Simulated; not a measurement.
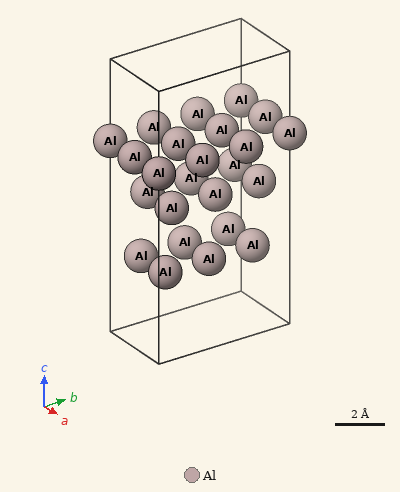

*The input geometry (spheres-only view of the 2 × 3 repeat of the cell, with the vacuum cut short, seen slightly off an axis). An atom can appear more than once, as a periodic image.*

## Run report: Al, geometry relaxation

The run: geometry relaxation of Al (slab, 3 atoms in the cell). Method and program: DFT PBEsol, scalar-relativistic, plane waves, PAW, PAW set soft_1, no spin polarisation.

The structure derives from an entry of the Crystallography Open Database. The input holds or restrains some coordinates. Forces given for the steps count only the free coordinates.

### Output
```
Warning: [file] the record states the generating functional pbe (its physics header spells it `PBE`), which answers neither for hamiltonian.xc's functional nor for the pbesol family's — results may be inconsistent (PPs are generated against a specific XC)
Engine: dft, x86_64-unknown-linux-gnu
Pseudopotentials: kind: paw
Pseudopotential: Al, paw, valence charge 3, recommended cutoff 420 eV (normal), [file]
Functional definition: PBEsol
  exchange = pbesol_x
  correlation = pbesol_c
Crystal: 3 atoms, lattice volume = 130.089 Å³
Basis set: ecut = 420 eV, 2559 PW (Γ), exchange–correlation on 40×40×250 points (8 copies of the dense FFT grid, shifted against one another)
Bands: 9, of which v1, the nominal top of the filled ones, is band 5 counted from 1 (4 counted from 0)
Symmetry: 6 space group operations
k-points: 19 of 144 (time reversal used)
Non-local potential: Al, projectors of the file, l = 0: 2, l = 1: 2, l = 2: 1
PAW form: soft (Blöchl's): semilocal exchange-correlation on the pseudo side does not see the compensation charge
PAW frozen core: Al, regenerated for the run's functional, and the local potential with it (the file was generated under x = pbe(κ = 0.804, μ = 0.2195149727645171), c = pbe(β = 0.06672455060314922))
PAW one-centre angular grid: Al, 110 points (default); XC on 64 Gauss nodes
Initial density: superposition of atomic densities (neutral atoms: chi_scale 0, normalization atom)
Initial wavefunctions: pseudopotential atomic-orbital guess
Functional: x = pbesol(κ = 0.804, μ = 0.12345679012345678), c = pbesol(β = 0.046)
SCF iter   1: F=—  HF=-1573.458996 eV  |F-HF|=—  |Δ(HF+E_count)|=         —  Δρ=1.90e-2  dr2=3.36e0  ethr=3.10e-3  p=0.000 e·Å  D=2.52e-14 V/Å  ΔV_dip=-0.00 eV  dr2_dipole=3.67e-7  V_vac-E_F(+/−)=6.54/6.54 eV  ⟨swp⟩=9.4  Hψ=1846  notcnv=0
efield: sawtooth ramp at fractional position 0.9800 (placed from the atoms, in the widest stretch of the axis that holds none; the zero of the levels goes with the place), width 0.0400; the density the first Hamiltonian is built on has a dipole p = 0.000 e·Å; the dipole correction subtracts the counter field D = 2.52e-14 V/Å, which shifts the + side's vacuum level by -0.00 eV against the − side's; the planar-averaged density in the ramp window peaks in size at 7.5e-8 e/Å³
preconditioner: auto → LDOS  [metal: Δε(μ)=0.083 eV  Ē_g=7.505 eV  σ=0.100 eV  W_gap=0.42  n_scr=10 (ndim 8)  ℏωp=9.8 eV  f_vac=0.456  D(μ)=1.39/eV (n_scr^D=8)  β→1.0]
SCF iter   2: F=—  HF=-1572.954338 eV  |F-HF|=—  |Δ(HF+E_count)|=   5.05e-1  Δρ=1.15e-2  dr2=1.08e0  ethr=3.10e-3  p=-0.001 e·Å  D=-7.87e-4 V/Å  ΔV_dip=0.01 eV  dr2_dipole=4.19e-6  V_vac-E_F(+/−)=3.12/3.10 eV  ⟨swp⟩=3.2  Hψ=498  notcnv=0  defer=8
SCF iter   3: F=—  HF=-1572.824920 eV  |F-HF|=—  |Δ(HF+E_count)|=   1.29e-1  Δρ=2.02e-3  dr2=3.28e-2  ethr=3.10e-3  p=-0.000 e·Å  D=-1.89e-4 V/Å  ΔV_dip=0.00 eV  dr2_dipole=1.89e-6  V_vac-E_F(+/−)=4.23/4.23 eV  ⟨swp⟩=3.2  Hψ=481  notcnv=0  defer=7
SCF iter   4: F=—  HF=-1572.819834 eV  |F-HF|=—  |Δ(HF+E_count)|=   5.09e-3  Δρ=3.82e-4  dr2=3.44e-4  ethr=3.65e-4  p=-0.000 e·Å  D=-1.66e-4 V/Å  ΔV_dip=0.00 eV  dr2_dipole=7.65e-8  V_vac-E_F(+/−)=3.95/3.95 eV  ⟨swp⟩=1.8  Hψ=244  notcnv=0  defer=7
SCF iter   5: F=—  HF=-1572.819796 eV  |F-HF|=—  |Δ(HF+E_count)|=   3.84e-5  Δρ=9.90e-5  dr2=3.72e-5  ethr=3.82e-6  p=0.000 e·Å  D=7.49e-5 V/Å  ΔV_dip=-0.00 eV  dr2_dipole=3.71e-7  V_vac-E_F(+/−)=3.92/3.92 eV  ⟨swp⟩=2.3  Hψ=279  notcnv=0  defer=7
SCF iter   6: F=-1572.819795 eV  HF=-1572.819799 eV  |F-HF|=4.49e-6  |Δ(HF+E_count)|=   3.85e-6  Δρ=3.31e-5  dr2=6.54e-6  ethr=2.50e-7  p=-0.000 e·Å  D=-5.97e-5 V/Å  ΔV_dip=0.00 eV  dr2_dipole=1.71e-7  V_vac-E_F(+/−)=3.92/3.92 eV  ⟨swp⟩=11.8  Hψ=1250  notcnv=0
SCF 1 converged in 6 iterations: F = -1572.819795 eV  dr2 = 6.54e-6
  greatest PAW one-centre occupation: 0.466 electrons in one spin orbital (limit 2), on the Al atom at site 2 (counted from 0), in its partial waves of l = 0
relax step   1: F+E_penalty+E_count = -1572.81979489 eV  Δ(F+E_penalty+E_count) = +0.000e0 eV  max|allowed force component| = 1.143e-1 eV/Å  Δτ_max = 0.0000 Å  (6 SCF iters, dr2 threshold 2.25e-5 eV, accepted)
Initial density: handed on by an earlier stage of this run
Initial wavefunctions: those handed on with the density
iter 1 solved again at ethr=4.49e-4 eV; its pass at ethr=3.10e-3 eV (dr2=4.04e-2 eV) is discarded
SCF iter   1: F=—  HF=-1572.827475 eV  |F-HF|=—  |Δ(HF+E_count)|=         —  Δρ=1.88e-3  dr2=3.86e-2  ethr=4.49e-4  p=-0.000 e·Å  D=-5.97e-5 V/Å  ΔV_dip=0.00 eV  dr2_dipole=8.54e-3  V_vac-E_F(+/−)=3.91/3.91 eV  ⟨swp⟩=1.3  Hψ=1195  notcnv=0  defer=6
efield: sawtooth ramp at fractional position 0.9800 (handed on by an earlier solve), width 0.0400; the density the first Hamiltonian is built on has a dipole p = -0.000 e·Å; the dipole correction subtracts the counter field D = -5.97e-5 V/Å, which shifts the + side's vacuum level by +0.00 eV against the − side's; the planar-averaged density in the ramp window peaks in size at 8.2e-7 e/Å³
preconditioner: auto → LDOS  [metal: Δε(μ)=0.094 eV  Ē_g=7.138 eV  σ=0.100 eV  W_gap=0.46  n_scr=10 (ndim 8)  ℏωp=9.8 eV  f_vac=0.495  D(μ)=1.29/eV (n_scr^D=6)  β→1.0]
SCF iter   2: F=—  HF=-1572.823617 eV  |F-HF|=—  |Δ(HF+E_count)|=   3.86e-3  Δρ=6.96e-4  dr2=2.62e-3  ethr=4.29e-4  p=0.002 e·Å  D=2.77e-3 V/Å  ΔV_dip=-0.05 eV  dr2_dipole=2.54e-5  V_vac-E_F(+/−)=3.86/3.91 eV  ⟨swp⟩=2.0  Hψ=207  notcnv=0  defer=6
SCF iter   3: F=—  HF=-1572.823197 eV  |F-HF|=—  |Δ(HF+E_count)|=   4.20e-4  Δρ=2.55e-4  dr2=4.32e-4  ethr=2.91e-5  p=0.000 e·Å  D=3.29e-4 V/Å  ΔV_dip=-0.01 eV  dr2_dipole=2.14e-6  V_vac-E_F(+/−)=3.94/3.95 eV  ⟨swp⟩=2.7  Hψ=287  notcnv=0  defer=6
SCF iter   4: F=—  HF=-1572.823149 eV  |F-HF|=—  |Δ(HF+E_count)|=   4.72e-5  Δρ=8.40e-5  dr2=7.75e-5  ethr=4.80e-6  p=0.000 e·Å  D=1.72e-4 V/Å  ΔV_dip=-0.00 eV  dr2_dipole=1.45e-5  V_vac-E_F(+/−)=3.94/3.94 eV  ⟨swp⟩=1.8  Hψ=218  notcnv=0  defer=6
SCF iter   5: F=—  HF=-1572.823140 eV  |F-HF|=—  |Δ(HF+E_count)|=   9.78e-6  Δρ=2.53e-5  dr2=1.80e-6  ethr=8.61e-7  p=0.000 e·Å  D=6.40e-6 V/Å  ΔV_dip=-0.00 eV  dr2_dipole=7.03e-8  V_vac-E_F(+/−)=3.94/3.94 eV  ⟨swp⟩=1.3  Hψ=192  notcnv=0  defer=6
SCF iter   6: F=—  HF=-1572.823140 eV  |F-HF|=—  |Δ(HF+E_count)|=   5.76e-7  Δρ=5.66e-6  dr2=1.66e-7  ethr=2.00e-8  p=-0.000 e·Å  D=-4.00e-5 V/Å  ΔV_dip=0.00 eV  dr2_dipole=3.19e-8  V_vac-E_F(+/−)=3.94/3.94 eV  ⟨swp⟩=2.3  Hψ=246  notcnv=0  defer=6
iter 7 did not close the SCF: its close was put off until two iterations running show no level that it waits for move by more than its bar (scf_convergence_deferred on its scf_iter line)
SCF iter   7: F=-1572.823140 eV  HF=-1572.823140 eV  |F-HF|=3.51e-9  |Δ(HF+E_count)|=   9.28e-8  Δρ=1.20e-6  dr2=8.11e-9  ethr=1.11e-9  p=-0.000 e·Å  D=-5.07e-5 V/Å  ΔV_dip=0.00 eV  dr2_dipole=2.13e-9  V_vac-E_F(+/−)=3.94/3.94 eV  ⟨swp⟩=8.8  Hψ=1026  notcnv=0
SCF iter   8: F=-1572.823140 eV  HF=-1572.823140 eV  |F-HF|=3.57e-10  |Δ(HF+E_count)|=   4.65e-9  Δρ=2.04e-7  dr2=4.41e-10  ethr=9.01e-11  p=-0.000 e·Å  D=-5.37e-5 V/Å  ΔV_dip=0.00 eV  dr2_dipole=1.20e-10  V_vac-E_F(+/−)=3.94/3.94 eV  ⟨swp⟩=2.9  Hψ=615  notcnv=0
SCF 2 converged in 8 iterations: F = -1572.823140 eV  dr2 = 4.41e-10
  greatest PAW one-centre occupation: 0.465 electrons in one spin orbital (limit 2), on the Al atom at site 2 (counted from 0), in its partial waves of l = 0
relax step   2: F+E_penalty+E_count = -1572.82314024 eV  Δ(F+E_penalty+E_count) = -3.345e-3 eV  max|allowed force component| = 6.151e-2 eV/Å  Δτ_max = 0.0952 Å  (8 SCF iters, accepted)
SCF iter   1: F=—  HF=-1572.824288 eV  |F-HF|=—  |Δ(HF+E_count)|=         —  Δρ=5.59e-4  dr2=3.30e-3  ethr=3.87e-4  p=-0.000 e·Å  D=-5.37e-5 V/Å  ΔV_dip=0.00 eV  dr2_dipole=7.13e-4  V_vac-E_F(+/−)=3.94/3.94 eV  ⟨swp⟩=2.8  Hψ=632  notcnv=0  defer=7
efield: sawtooth ramp at fractional position 0.9800 (handed on by an earlier solve), width 0.0400; the density the first Hamiltonian is built on has a dipole p = -0.000 e·Å; the dipole correction subtracts the counter field D = -5.37e-5 V/Å, which shifts the + side's vacuum level by +0.00 eV against the − side's; the planar-averaged density in the ramp window peaks in size at 6.1e-7 e/Å³
preconditioner: auto → LDOS  [metal: Δε(μ)=0.067 eV  Ē_g=7.095 eV  σ=0.100 eV  W_gap=0.35  n_scr=10 (ndim 8)  ℏωp=9.8 eV  f_vac=0.487  D(μ)=1.50/eV (n_scr^D=8)  β→1.0]
SCF iter   2: F=—  HF=-1572.823940 eV  |F-HF|=—  |Δ(HF+E_count)|=   3.48e-4  Δρ=1.95e-4  dr2=2.49e-4  ethr=3.67e-5  p=-0.000 e·Å  D=-5.70e-4 V/Å  ΔV_dip=0.01 eV  dr2_dipole=4.15e-5  V_vac-E_F(+/−)=3.95/3.94 eV  ⟨swp⟩=1.7  Hψ=350  notcnv=0  defer=7
SCF iter   3: F=—  HF=-1572.823909 eV  |F-HF|=—  |Δ(HF+E_count)|=   3.11e-5  Δρ=9.89e-5  dr2=6.64e-5  ethr=2.77e-6  p=-0.000 e·Å  D=-6.08e-5 V/Å  ΔV_dip=0.00 eV  dr2_dipole=2.91e-9  V_vac-E_F(+/−)=3.93/3.93 eV  ⟨swp⟩=2.3  Hψ=270  notcnv=0  defer=7
SCF iter   4: F=—  HF=-1572.823902 eV  |F-HF|=—  |Δ(HF+E_count)|=   6.66e-6  Δρ=2.31e-5  dr2=5.77e-6  ethr=7.38e-7  p=-0.000 e·Å  D=-1.14e-4 V/Å  ΔV_dip=0.00 eV  dr2_dipole=1.01e-6  V_vac-E_F(+/−)=3.94/3.94 eV  ⟨swp⟩=1.7  Hψ=194  notcnv=0  defer=7
SCF iter   5: F=—  HF=-1572.823902 eV  |F-HF|=—  |Δ(HF+E_count)|=   5.64e-8  Δρ=7.46e-6  dr2=1.28e-7  ethr=6.41e-8  p=-0.000 e·Å  D=-3.27e-5 V/Å  ΔV_dip=0.00 eV  dr2_dipole=5.11e-10  V_vac-E_F(+/−)=3.94/3.94 eV  ⟨swp⟩=1.5  Hψ=202  notcnv=0  defer=7
SCF iter   6: F=-1572.823902 eV  HF=-1572.823902 eV  |F-HF|=5.91e-9  |Δ(HF+E_count)|=   1.20e-7  Δρ=1.93e-6  dr2=2.03e-8  ethr=1.11e-9  p=-0.000 e·Å  D=-1.17e-5 V/Å  ΔV_dip=0.00 eV  dr2_dipole=3.78e-9  V_vac-E_F(+/−)=3.94/3.94 eV  ⟨swp⟩=8.8  Hψ=1080  notcnv=0
SCF 3 converged in 6 iterations: F = -1572.823902 eV  dr2 = 2.03e-8
relax step   3: F+E_penalty+E_count = -1572.82390229 eV  Δ(F+E_penalty+E_count) = -7.621e-4 eV  max|allowed force component| = 2.402e-3 eV/Å  Δτ_max = 0.0289 Å  (6 SCF iters, accepted)
```

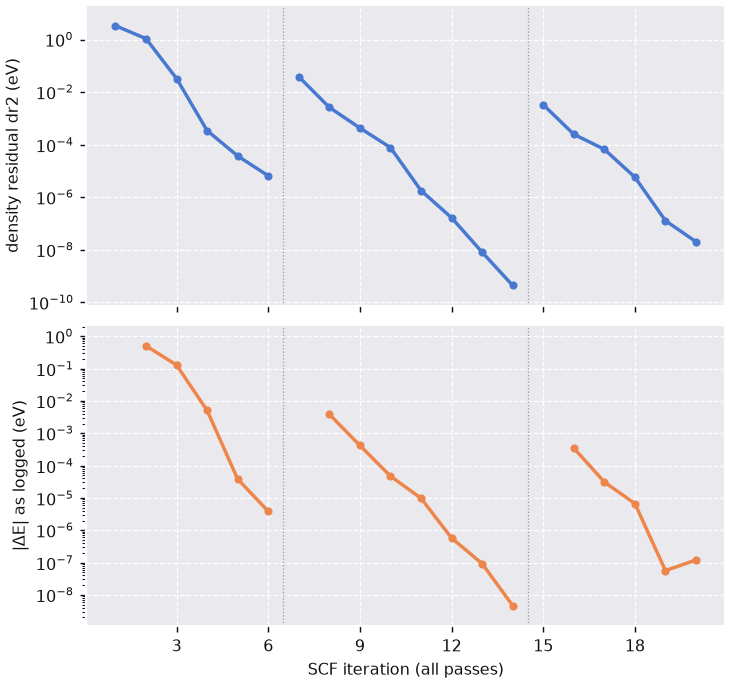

*Convergence of the self-consistent field: density residual dr2 and size of the energy change against the SCF iteration. The dotted lines part the SCF passes of the relaxation: geometry steps, rejected trials and re-solves on a re-selected basis.*

The passes take 6, 8 and 6 iterations.

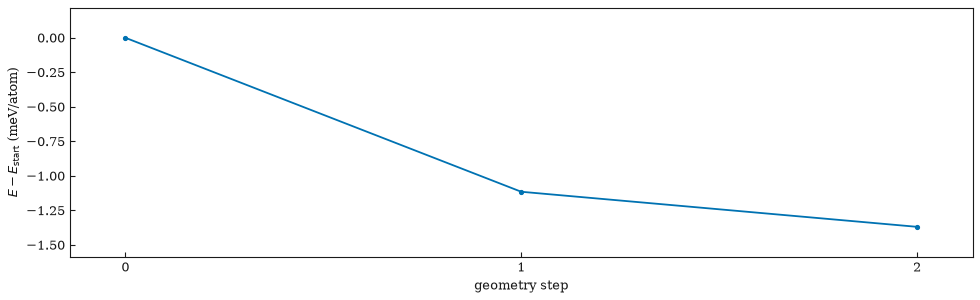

*Progress of the restrained relaxation, step by step (the first geometry is step 0 here and step 1 in the log).*

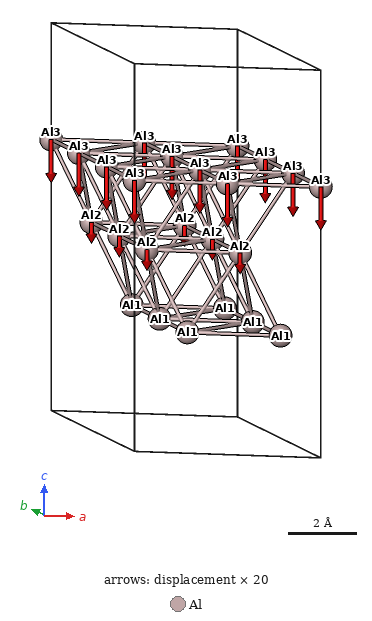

*The starting structure with the displacements as red arrows, magnified 20 times (ball-and-stick view of the 2 × 3 repeat of the cell, with the vacuum cut short, seen slightly off an axis).*

After 2 geometry steps the energy has fallen by 1.4 meV per atom. Largest force component: 0.11 eV/Å at the start, 0.0024 eV/Å at the end. The largest move is that of Al3, 0.066 Å. The lattice vectors keep their values. Among the contacts that change: Al1–Al2 2.839 → 2.812 Å. (Atoms are counted from 1 in the order of the input.)

```
SCF converged after 6 iterations
Free energy (F): -1572.823902 eV
Harris-Foulkes:  -1572.823902 eV  (|F-HF|=5.91e-9)
Internal energy: -1572.816595 eV  (E = F + TS)
E sigma→0 (E₀):  -1572.820249 eV
Entropy (-TS):   -0.007307 eV (-2.436 meV/atom)
Fermi energy:    0.601481 eV
Dipole field:    D = -0.000114 V/Å  (p = -0.000082 e·Å, saw-weighted, corrected)
Work function:   Φ+ = 3.9371 eV   Φ− = 3.9350 eV
Levels:          The Fermi level and band energies are counted from a zero that moves with the ramp; work functions are not
--- Per-component energies (eV) ---
  E_band       = -31.966323
  E_kinetic    = 65.307204
  E_local      = -1286.735303  (includes V_loc(G=0)·N_el)
  E_nonlocal   = 30.697933
  E_hartree    = 627.481057
  E_xc         = -110.537377
  E_vxc        = -85.807896  (∫ρ·V_xc dr)
  E_paw        = -1370.160590  (= ΣΔE_a)
  E_vpaw       = -10.387887  (= ΣTr[D̂ρ^β])
  E_aug_tail   = -0.000009  (compensation charges beyond the density's cutoff)
  E_efield     = 0.000000  (sawtooth field / dipole correction)
  E_vefield    = -0.000034  (∫n·V_field dr)
  E_ewald      = 471.073073
  E_core_change = 0.057417  (= ΣΔE_core)
  E_smearing   = -0.007307  (= −TS)
  E_closure    = -0.000000  (closes the sum)
  Σ components = -1572.823902   (vs F -1572.823902, Δ=0.00e0)
--- Forces (eV/Å), atoms counted from 1 ---
  atom   1  Al     0.00000000    -0.00000000     0.00439318
  atom   2  Al    -0.00000000     0.00000000    -0.00196233
  atom   3  Al    -0.00000000     0.00000000    -0.00240233
  max |Σ_I F_I| component: 2.85e-5 eV/Å
--- Band table (eV; the first three rows and the last of 19) ---
  k-point 0: bands = ["-10.1046", "-8.3710", "-5.6267", "-2.5267", "1.0558", "3.6092", "4.3481", "5.9562", "6.0301"]
  k-point 1: bands = ["-9.9355", "-8.2032", "-5.4593", "-2.3674", "1.2144", "3.7717", "4.5179", "6.1114", "6.1942"]
  k-point 2: bands = ["-9.4292", "-7.7009", "-4.9591", "-1.8902", "1.6806", "4.2350", "5.0190", "6.0151", "6.6471"]
  k-point 18: bands = ["-2.2653", "-2.2651", "-2.1722", "-1.1093", "-0.2905", "-0.2902", "2.2905", "2.2907", "2.6667"]
--- Relaxed structure (3 steps of the walk, 3 accepted, 0 SCFs on fresh bases) ---
  F+E_penalty+E_count = -1572.82390229 eV   max|allowed force component| = 2.402e-3 eV/Å
  atoms:
    - { symbol: Al, position: [0.6666666666666665, 0.3333333333333333, 0.3756132435] }
    - { symbol: Al, position: [0.33333333333333326, 0.6666666666666665, 0.4982401773598712] }
    - { symbol: Al, position: [-4.985945306635027e-19, 1.362185590131094e-18, 0.6208317619834702] }
```

### Trajectory as extended XYZ (Å, eV, eV/Å), 3 frames, from step=1 to step=3
```
3
Lattice="2.8391 0.0000 0.0000 -1.4195 2.4587 0.0000 0.0000 0.0000 18.6362" Properties=species:S:1:pos:R:3:forces:R:3 step=1 energy=-1572.81980
Al    1.4195    0.8196    7.0000    0.0000   0.0000   0.1120
Al    0.0000    1.6391    9.3181    0.0000   0.0000   0.0022
Al    0.0000    0.0000   11.6362    0.0000   0.0000  -0.1143
3
Lattice="2.8391 0.0000 0.0000 -1.4195 2.4587 0.0000 0.0000 0.0000 18.6362" Properties=species:S:1:pos:R:3:forces:R:3 step=2 energy=-1572.82314
Al    1.4195    0.8196    7.0000    0.0000   0.0000  -0.0514
Al    0.0000    1.6391    9.2721    0.0000   0.0000  -0.0101
Al    0.0000    0.0000   11.5410    0.0000   0.0000   0.0615
3
Lattice="2.8391 0.0000 0.0000 -1.4195 2.4587 0.0000 0.0000 0.0000 18.6362" Properties=species:S:1:pos:R:3:forces:R:3 step=3 energy=-1572.82390
Al    1.4195    0.8196    7.0000    0.0000   0.0000   0.0044
Al    0.0000    1.6391    9.2853    0.0000   0.0000  -0.0020
Al    0.0000    0.0000   11.5699    0.0000   0.0000  -0.0024
```

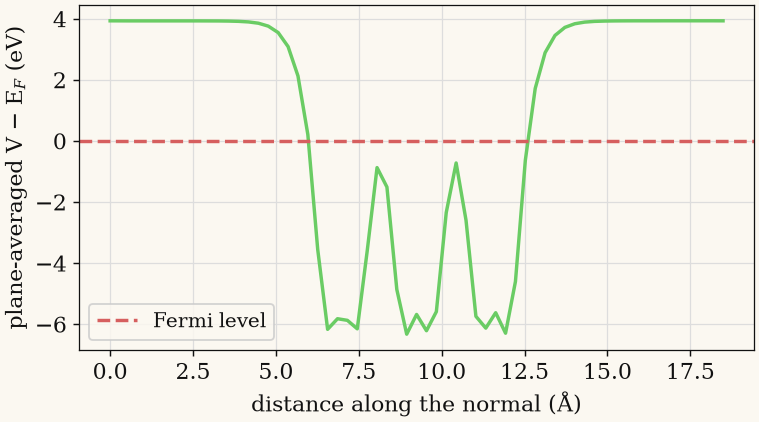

*Plane average of the electrostatic potential energy of an electron across the cell, from the Fermi level.*

The vacuum level lies 3.94 eV above the Fermi level.

This output came from the following input.

### The input
```yaml
crystal:
  lattice:
    - [2.8390753325, 0.0, 0.0]
    - [-1.4195376663, 2.4587113612, 0.0]
    - [0.0, 0.0, 18.636190604]
  atoms:
    - { symbol: Al, position: [0.6666666667, 0.3333333333, 0.3756132435] }
    - { symbol: Al, position: [0.3333333333, 0.6666666667, 0.5] }
    - { symbol: Al, position: [0.0, 0.0, 0.6243867565] }
basis:
  ecutwfc: 420
kpoints:
  mp_grid: { grid: [12, 12, 1] }
hamiltonian:
  xc: pbesol
  pseudopotentials: { kind: paw, paw: { folder: soft_1 } }
scf:
  occupations: { method: gaussian, width: 0.1 }
output:
  forces: true
  eigenvalues: true
relax:
  adjacent_minimum: "off"
  f_tol: 0.03
  max_steps: 50
  constraints: [{ sites: [0] }]
efield:
  axis: 3
  dipole_correction: true
  ramp_width: 0.04
```

Command:
```bash
dft run input.yaml --threads 1 --pin off --max-ram 3072MiB --backend cpu --events-out ev --progress --plain --runs-dir out
```

### Results in brief

- outcome: converged under the restraints of the input
- electrons treated: 9
- free energy: −1572.8239 eV
- work function, top face: 3.94 eV
- work function, bottom face: 3.93 eV
- Fermi energy: 0.601 eV
- gap on the k-point mesh: none (metallic)
- final volume: 130.09 Å³
- work function (upper face): 3.94 eV
- largest force (length of the vector) at the end, held atoms and coordinates included: 0.004 eV/Å
- hardware: 1 thread of Intel Xeon (Granite Rapids), 32 GiB of memory available, shared host
- wall time: 6.8 s
- peak memory: 0.39 GiB

The program warns: the PAW datasets were made with another functional.
